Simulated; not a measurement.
# Optical spectrum of AlRu, level by level

How far do the settings move the optical read-outs of AlRu?

Calculated with an electronic-structure code; DFT, PBE, plane-wave PAW, default files, scalar-relativistic, independent-particle optical response without local fields.

## (1) The starting structure

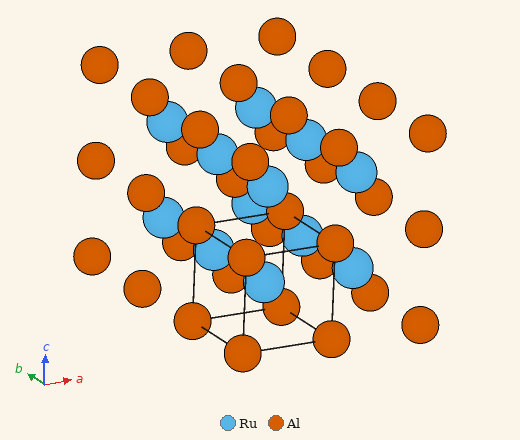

The cell as given, slightly off an axis (ruthenium blue, aluminium orange). 2×3×2 cells are drawn. Some periodic images of atoms are drawn too.

## (2) Spectrum

The spectrum is a sum over vertical transitions between filled and empty bands at the fixed density, so many empty bands are needed.

File input.yaml:

```yaml
crystal:
  lattice:
    - [2.9916, 0.0, 0.0]
    - [0.0, 2.9916, 0.0]
    - [0.0, 0.0, 2.9916]
  atoms:
    - { symbol: Ru, position: [0.5, 0.5, 0.5] }
    - { symbol: Al, position: [0.0, 0.0, 0.0] }
kpoints:
  mp_grid: { grid: [10, 10, 10] }
scf:
  occupations: { method: fermi_dirac, width: 0.05 }
hamiltonian:
  xc: pbe
  pseudopotentials: { kind: paw }
output:
  optics:
    e_range: [0, 20]
    de: 0.05
    sigma: 0.15
    drude_damping: 0.1
    nscf_kmesh: { grid: [12, 12, 12] }
    bands: { spectra_wanted_up_to: 20 }
```

On the command line:

```
> dft run input.yaml --threads 4 --pin off --max-ram 8192MiB --backend cpu --events-out ev --progress --plain --runs-dir out
```

Numbers of over 12 decimals in the logs are rounded to 6 here.

What it wrote:

```text
[...]
Crystal: 2 atoms, lattice volume = 26.774 Å³
Basis set: ecut = 420 eV, 485 PW (Γ)
Bands: 14, of which v1, the nominal top of the filled ones, is band 10 counted from 1 (9 counted from 0)
[...]
Space group: Pm-3m (ITA 221), of the structure as read, at distance tolerance 3.0e-5 Å
k-points: 56 of 1000
[...]
SCF 1 converged in 7 iterations: F = -6417.475181 eV  dr2 = 4.39e-12
[...]
SCF converged after 7 iterations
Free energy (F): -6417.475181 eV
[...]
Fermi energy:    16.131500 eV
[...]
(head of the table of spectra)
# intraband_term = drude
# n_periodic_directions = 3
# eps1_interband_at_0(xx yy zz xy xz yz) = 101.222319 101.222319 101.222319 -0.000000 0.000000 -0.000000
# eps1_interband_at_0_completed(xx yy zz) = 101.288809 101.288809 101.288809
# k_sum = mesh_cells
# eps2_relative_error = 0.0005
# drude_weight_relative_error = 0.0066
# eps1_interband_at_0_relative_error = 0.0037
# f_sum_interband_n_eff(xx yy zz) = 12.696288 12.696288 12.696288
# f_sum_interband_n_eff_momentum_only(xx yy zz) = 9.711081 9.711081 9.711081
# fermi_ev = 16.113462
# fermi_mp_grid = 12 12 12
# fermi_mp_shift = 0 0 0
# occupation_method = fermi_dirac
# smearing_width_ev = 5e-2
# drude_damping_ev = 1e-1
# drude_plasma_energy_squared_ev2(xx yy zz xy xz yz) = 60.047287 60.047287 60.047287 -0.000000 -0.000000 0.000000
# drude_plasma_energy_ev(xx yy zz) = 7.749018 7.749018 7.749018
# f_sum_intraband_n_eff(xx yy zz) = 1.165975 1.165975 1.165975
# f_sum_n_eff(xx yy zz) = 13.862263 13.862263 13.862263 of n_electrons = 19.000000
```

Run time: 7.7 s. Hardware: 4 threads of Intel Xeon 6975P-C (Granite Rapids), shared host; peak memory 1.1 GiB; 28 s of CPU time.

This step gave:

* main peak of the optical conductivity above 1 eV, first axis: 9.021 eV
* Drude plasma energy, first axis: 7.749 eV
* bands summed: 28
* spectra valid up to: 29.46 eV
* program's estimate of the k-sum error in Im epsilon: 0.05 %
* electrons in the f-sum: 13.86

The Im ε, any direction has structure finer than the step of the table below, so its rows give means over 1 eV, whole bins alone (the curve runs from 0.3 to 20 eV). Peaks (eV: height): 3.8: 12.5, 6.6: 10.8, 9.0: 11.1.

Table of Im ε, any direction by photon energy; means over each step:

```tsv
photon energy (eV)	Im ε, any direction
1	14.0
2	4.80
3	11.3
4	10.7
5	4.49
6	4.88
7	7.92
8	8.79
9	10.3
10	6.61
11	4.12
12	2.70
13	1.79
14	1.86
15	1.36
16	1.11
17	0.878
18	0.830
19	0.835
```

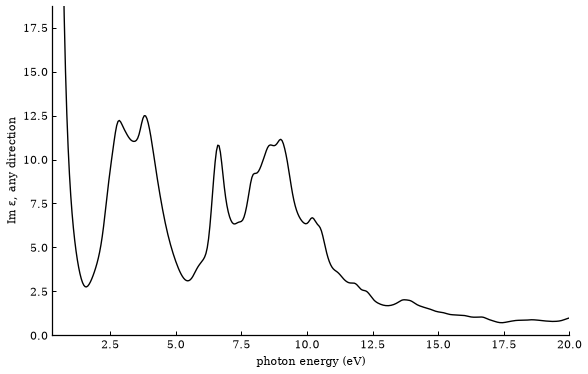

Im ε, any direction, plotted against photon energy.

## (3) Functional LDA

The cell stays as it is, so only the potential changes with the functional.

This step: DFT, LDA, plane-wave PAW, default files, scalar-relativistic, independent-particle optical response without local fields.

Edit input.yaml of step 2 so:

```diff
@@ -13,3 +13,3 @@
 hamiltonian:
-  xc: pbe
+  xc: lda
   pseudopotentials: { kind: paw }
```

What it wrote:

```text
[...]
Crystal: 2 atoms, lattice volume = 26.774 Å³
Basis set: ecut = 420 eV, 485 PW (Γ)
Bands: 14, of which v1, the nominal top of the filled ones, is band 10 counted from 1 (9 counted from 0)
[...]
k-points: 56 of 1000
[...]
SCF 1 converged in 7 iterations: F = -6272.444439 eV  dr2 = 3.09e-12
[...]
SCF converged after 7 iterations
Free energy (F): -6272.444439 eV
[...]
Fermi energy:    15.849418 eV
[...]
(head of the table of spectra)
# intraband_term = drude
# n_periodic_directions = 3
[...]
# eps1_interband_at_0_completed(xx yy zz) = 100.932411 100.932411 100.932411
# k_sum = mesh_cells
# eps2_relative_error = 0.0004
# drude_weight_relative_error = 0.0086
# eps1_interband_at_0_relative_error = 0.0037
# f_sum_interband_n_eff(xx yy zz) = 12.698499 12.698499 12.698499
# f_sum_interband_n_eff_momentum_only(xx yy zz) = 9.733088 9.733088 9.733088
# fermi_ev = 15.829479
# fermi_mp_grid = 12 12 12
# fermi_mp_shift = 0 0 0
# occupation_method = fermi_dirac
# smearing_width_ev = 5e-2
# drude_damping_ev = 1e-1
[...]
# drude_plasma_energy_ev(xx yy zz) = 7.767269 7.767269 7.767269
# f_sum_intraband_n_eff(xx yy zz) = 1.171474 1.171474 1.171474
# f_sum_n_eff(xx yy zz) = 13.869974 13.869974 13.869974 of n_electrons = 19.000000
```

It took 7.8 s on 4 threads; peak memory 1.1 GiB.

Numbers from this step:

| Quantity | Value |
| --- | --- |
| main peak of the optical conductivity above 1 eV, first axis | 9.076 eV |
| Drude plasma energy, first axis | 7.767 eV |
| spectra valid up to | 29.41 eV |
| program's estimate of the k-sum error in Im epsilon | 0.04 % |
| electrons in the f-sum | 13.87 |

The Im ε has structure finer than the step of the table below, so its rows give means over 1 eV, whole bins alone (the curve runs from 0.3 to 20 eV). Peaks (eV: height): base run 3.8: 12.5, 6.6: 10.8, 9.0: 11.1; functional LDA 3.8: 12.6, 6.6: 10.8, 9.1: 10.5.

The runs together. Table of Im ε by photon energy; means over each step:

```tsv
photon energy (eV)	base run	functional LDA
1	14.0	14.4
2	4.80	5.08
3	11.3	11.5
4	10.7	10.7
5	4.49	4.45
6	4.88	5.17
7	7.92	7.98
8	8.79	8.93
9	10.3	9.88
10	6.61	6.48
11	4.12	4.19
12	2.70	2.66
13	1.79	1.80
14	1.86	1.85
15	1.36	1.34
16	1.11	1.10
17	0.878	0.861
18	0.830	0.834
19	0.835	0.824
```

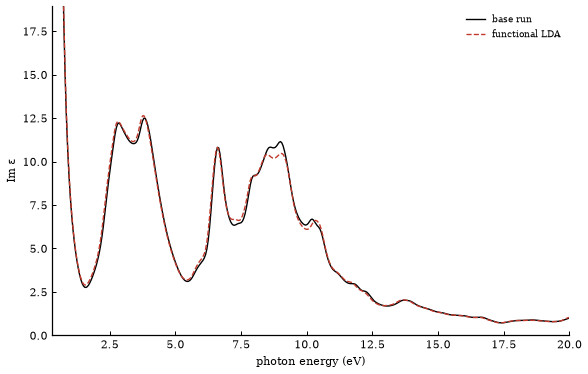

Im ε against photon energy.

The conductivity's main peak above 1 eV goes from 9.02 to 9.08 eV and the Drude plasma energy along the first axis goes from 7.75 to 7.77 eV, at about the same cost.

## (4) Functional r2SCAN

r2SCAN is a meta-GGA; through the kinetic-energy density it tends to open gaps somewhat over a GGA.

This step: DFT, r2SCAN, plane-wave PAW, default files, scalar-relativistic, independent-particle optical response without local fields.

Edit input.yaml of step 3 so:

```diff
@@ -13,3 +13,3 @@
 hamiltonian:
-  xc: lda
+  xc: r2scan
   pseudopotentials: { kind: paw }
```

What it wrote:

```text
[...]
Crystal: 2 atoms, lattice volume = 26.774 Å³
Basis set: ecut = 500 eV, 691 PW (Γ), exchange–correlation on 96×96×96 points (64 copies of the dense FFT grid, shifted against one another)
Bands: 14, of which v1, the nominal top of the filled ones, is band 10 counted from 1 (9 counted from 0)
[...]
k-points: 56 of 1000
[...]
SCF 1 converged in 8 iterations: F = -6432.554199 eV  dr2 = 9.17e-12
[...]
SCF converged after 8 iterations
Free energy (F): -6432.554199 eV
[...]
Fermi energy:    15.969436 eV
[...]
(head of the table of spectra)
# intraband_term = drude
# n_periodic_directions = 3
[...]
# eps1_interband_at_0_completed(xx yy zz) = 106.408623 106.408623 106.408623
# k_sum = mesh_cells
# eps2_relative_error = 0.0005
# drude_weight_relative_error = 0.0074
# eps1_interband_at_0_relative_error = 0.0037
# f_sum_interband_n_eff(xx yy zz) = 13.357167 13.357167 13.357167
# f_sum_interband_n_eff_momentum_only(xx yy zz) = 9.293374 9.293374 9.293374
# fermi_ev = 15.956166
# fermi_mp_grid = 12 12 12
# fermi_mp_shift = 0 0 0
# occupation_method = fermi_dirac
# smearing_width_ev = 5e-2
# drude_damping_ev = 1e-1
[...]
# drude_plasma_energy_ev(xx yy zz) = 7.948642 7.948642 7.948642
# f_sum_intraband_n_eff(xx yy zz) = 1.226823 1.226823 1.226823
# f_sum_n_eff(xx yy zz) = 14.583989 14.583989 14.583989 of n_electrons = 19.000000
```

Wall time 9.5 s (4 threads); peak memory 1.2 GiB; 35 s of CPU time.

This step gave:

- main peak of the optical conductivity above 1 eV, first axis: 9.460 eV
- Drude plasma energy, first axis: 7.949 eV
- spectra valid up to: 30.84 eV
- program's estimate of the k-sum error in Im epsilon: 0.05 %
- electrons in the f-sum: 14.58

The Im ε has structure finer than the step of the table below, so its rows give means over 1 eV, whole bins alone (the curve runs from 0.3 to 20 eV). Peaks (eV: height): base run 3.8: 12.5, 6.6: 10.8, 9.0: 11.1; functional r2SCAN 4.2: 11.7, 7.0: 10.4, 9.4: 12.0.

The runs together. Im ε against photon energy; means over each step:

```tsv
photon energy (eV)	base run	functional r2SCAN
1	14.0	13.7
2	4.80	3.31
3	11.3	9.80
4	10.7	10.7
5	4.49	5.78
6	4.88	3.35
7	7.92	7.60
8	8.79	6.27
9	10.3	9.87
10	6.61	8.59
11	4.12	5.60
12	2.70	3.11
13	1.79	2.36
14	1.86	1.68
15	1.36	1.71
16	1.11	1.27
17	0.878	1.05
18	0.830	0.852
19	0.835	0.818
```

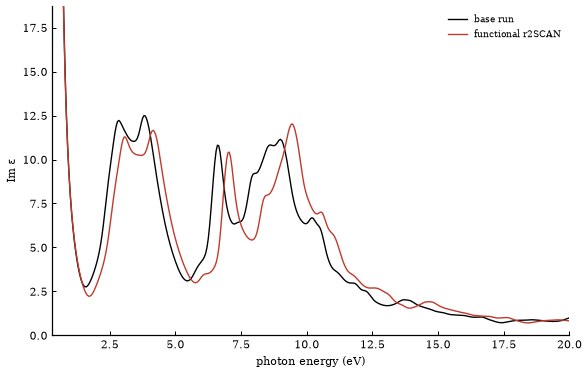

Im ε against photon energy.

The conductivity's main peak above 1 eV goes from 9.02 to 9.46 eV and the Drude plasma energy along the first axis goes from 7.75 to 7.95 eV, at about the same cost.

## (5) Spin-orbit coupling

Does spin-orbit coupling matter here? It needs spinor wave functions, so it costs several times more.

This step: DFT, PBE, plane-wave PAW, default files, with spin-orbit coupling, independent-particle optical response without local fields.

Edit input.yaml of step 4 so:

```diff
@@ -13,4 +13,7 @@
 hamiltonian:
-  xc: r2scan
-  pseudopotentials: { kind: paw }
+  xc: pbe
+  pseudopotentials: { kind: paw_fr }
+magnetization:
+  noncollinear: true
+  spin_orbit: true
 output:
```

What it wrote:

```text
[...]
Crystal: 2 atoms, lattice volume = 26.774 Å³
Basis set: ecut = 420 eV, 485 PW (Γ)
Bands: 28, of which v1, the nominal top of the filled ones, is band 19 counted from 1 (18 counted from 0)
[...]
k-points: 56 of 1000
[...]
SCF 1 converged in 10 iterations: F = -6419.046355 eV  dr2 = 1.52e-12
[...]
SCF converged after 10 iterations
Magnetization: |M| = 0.0000 μB,  M = (+0.0000, +0.0000, +0.0000) μB
[...]
Free energy (F): -6419.046355 eV
[...]
Fermi energy:    16.140064 eV
[...]
(head of the table of spectra)
# intraband_term = drude
# n_periodic_directions = 3
[...]
# eps1_interband_at_0_completed(xx yy zz) = 89.682019 89.682019 89.682019
# k_sum = mesh_cells
# eps2_relative_error = 0.0005
# drude_weight_relative_error = 0.0065
# eps1_interband_at_0_relative_error = 0.0037
# f_sum_interband_n_eff(xx yy zz) = 12.472299 12.472299 12.472299
# f_sum_interband_n_eff_momentum_only(xx yy zz) = 9.569035 9.569035 9.569035
# fermi_ev = 16.122137
# fermi_mp_grid = 12 12 12
# fermi_mp_shift = 0 0 0
# occupation_method = fermi_dirac
# smearing_width_ev = 5e-2
# drude_damping_ev = 1e-1
[...]
# drude_plasma_energy_ev(xx yy zz) = 7.614017 7.614017 7.614017
# f_sum_intraband_n_eff(xx yy zz) = 1.125703 1.125703 1.125703
# f_sum_n_eff(xx yy zz) = 13.598002 13.598002 13.598002 of n_electrons = 19.000000
```

Run time: 51 s. Hardware: 4 threads; peak memory 1.7 GiB; 3.3 min of CPU time.

Read-outs, printed or worked out from the files:

- main peak of the optical conductivity above 1 eV, first axis: 8.975 eV
- Drude plasma energy, first axis: 7.614 eV
- bands summed: 54
- spectra valid up to: 27.09 eV
- electrons in the f-sum: 13.60

The Im ε has structure finer than the step of the table below, so its rows give means over 1 eV, whole bins alone (the curve runs from 0.3 to 20 eV). Peaks (eV: height): base run 3.8: 12.5, 6.6: 10.8, 9.0: 11.1; spin-orbit coupling 3.8: 12.2, 6.7: 10.8, 8.9: 11.2.

The runs together. Table of Im ε by photon energy; means over each step:

```tsv
photon energy (eV)	base run	spin-orbit coupling
1	14.0	15.5
2	4.80	4.92
3	11.3	11.3
4	10.7	10.7
5	4.49	4.53
6	4.88	4.90
7	7.92	7.94
8	8.79	8.76
9	10.3	10.3
10	6.61	6.60
11	4.12	4.14
12	2.70	2.69
13	1.79	1.80
14	1.86	1.86
15	1.36	1.36
16	1.11	1.11
17	0.878	0.880
18	0.830	0.828
19	0.835	0.835
```

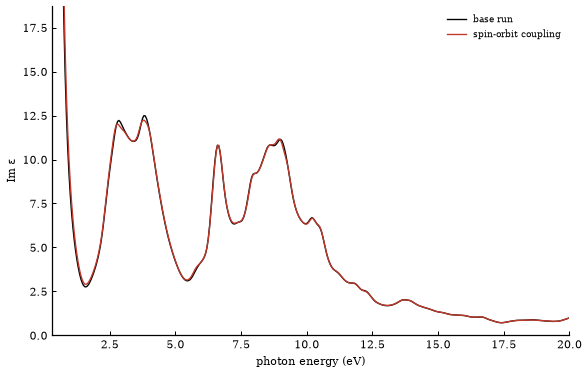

Im ε, plotted against photon energy.

The conductivity's main peak above 1 eV goes from 9.02 to 8.98 eV and the Drude plasma energy along the first axis goes from 7.75 to 7.61 eV, at 6.6 times the base run's time.

## (6) Cost and result

Times are for 4 threads of Intel Xeon 6975P-C (Granite Rapids), shared host. The runs compared:

```tsv
no.	run	Drude plasma energy, first axis (eV)	main peak of the optical conductivity above 1 eV, first axis (eV)	time	memory (GiB)
1	spectrum	7.749	9.021	7.7 s	1.1
2	functional LDA	7.767	9.076	7.8 s	1.1
3	functional r2SCAN	7.949	9.460	9.5 s	1.2
4	spin-orbit coupling	7.614	8.975	51 s	1.7
```

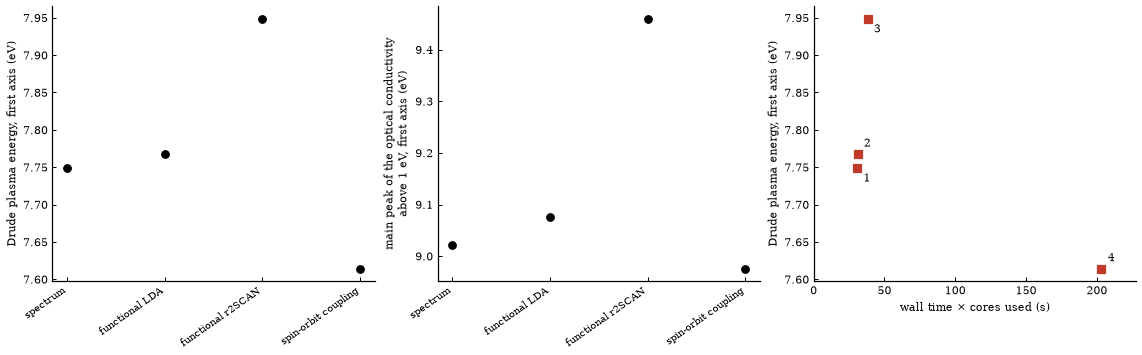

The series as plots; the last panel sets the first result against cost, with the runs numbered as in the table.

## (7) Results

```
main peak of the optical conductivity above 1 eV, first axis : 9.02 eV
Drude plasma energy, first axis                              : 7.75 eV
```

In words: The Drude plasma energy along the first axis moves most in “functional r2SCAN” (+3 %) and “spin-orbit coupling” (-2 %). It changes by under 1 % in “functional LDA”. Along x the bare Drude plasma energy is 7.7 eV; Re ε first rises through zero at 2.04 eV, far lower, because interband transitions screen the carriers. Im ε is 4.3 there, so the loss peak at that energy is weak. Across the runs of step 6 the Drude plasma energy, first axis runs from 7.61 eV (spin-orbit coupling) to 7.95 eV (functional r2SCAN), while the wall time spans a factor of 6.6. In the base run ε includes the program's bounded estimate of what the bands above those summed add. The carriers' damping of 0.1 eV is typed, not computed; at 0.8 eV the carriers give 77 % of Im ε along the first axis; the rest comes from the sum over bands, which at low energy also holds close bands and the noise of the mesh. The Fermi-Dirac width of 0.05 eV acts as an electron temperature of 580 K in the carriers' term.

[Logs are printed without paths, hosts, clocks, repeated set-up lines and the standing remarks that a program may print on its own settings, such as how far it seeks lower states.]

[Hosts, paths, dates, database ids (printed as entryN), source tags and the programs' standing remarks are cut or masked in the printed files.]
